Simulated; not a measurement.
# How the magnetic order of Cr₄InCuSe₈ melts

Cr₄InCuSe₈, cubic, space group F4̄3m (No. 216), a = 10.639 Å. Classical Heisenberg spins (864 of them), simulated by Monte Carlo with exchange couplings computed with PBE with a Hubbard term (U − J = 3.5 eV on Cr and 6.0 eV on Cu, a chosen value on which the result depends).

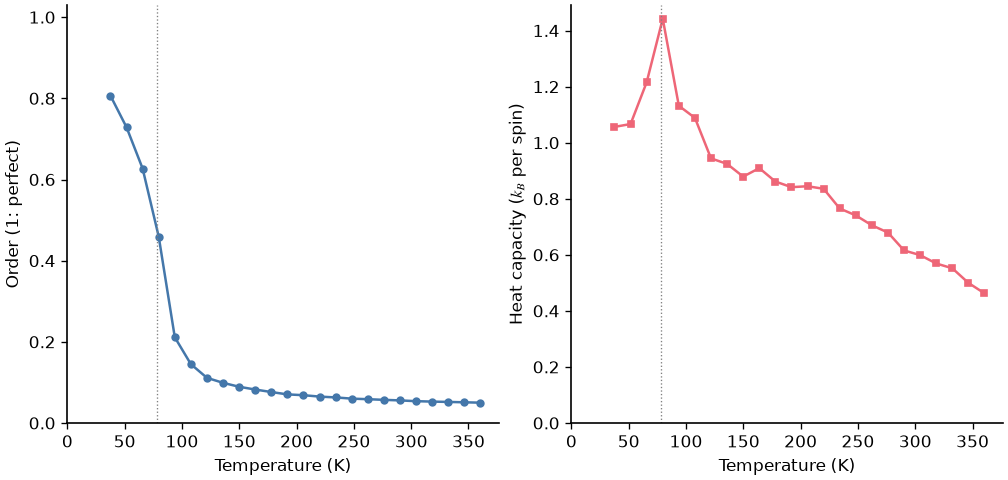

The heat capacity peaks near 78 K, where the ferromagnetic order breaks down; the grid of temperatures makes this uncertain by some 14 K. Mean-field theory with the same couplings puts the transition at 317 K, about 300 % higher, because it leaves out the fluctuations of neighbouring spins. Couplings and temperature belong to the order that was computed; the real material may order differently. Above the peak a little order remains because the simulated piece of crystal is finite, and the scatter of the points is statistical. Towards low temperature the heat capacity tends to one k_B per spin, not to zero: the spins are classical vectors.

Run time: 41 min on 4 threads of Arm Neoverse V2, shared host (SCF, exchange couplings and bands, from a saved state, PBE+U, spin-polarised, Cr4InCuSe8, 14 atoms, k-mesh 4×4×4, cutoff 420 eV). The earlier runs whose files it reads are not counted.
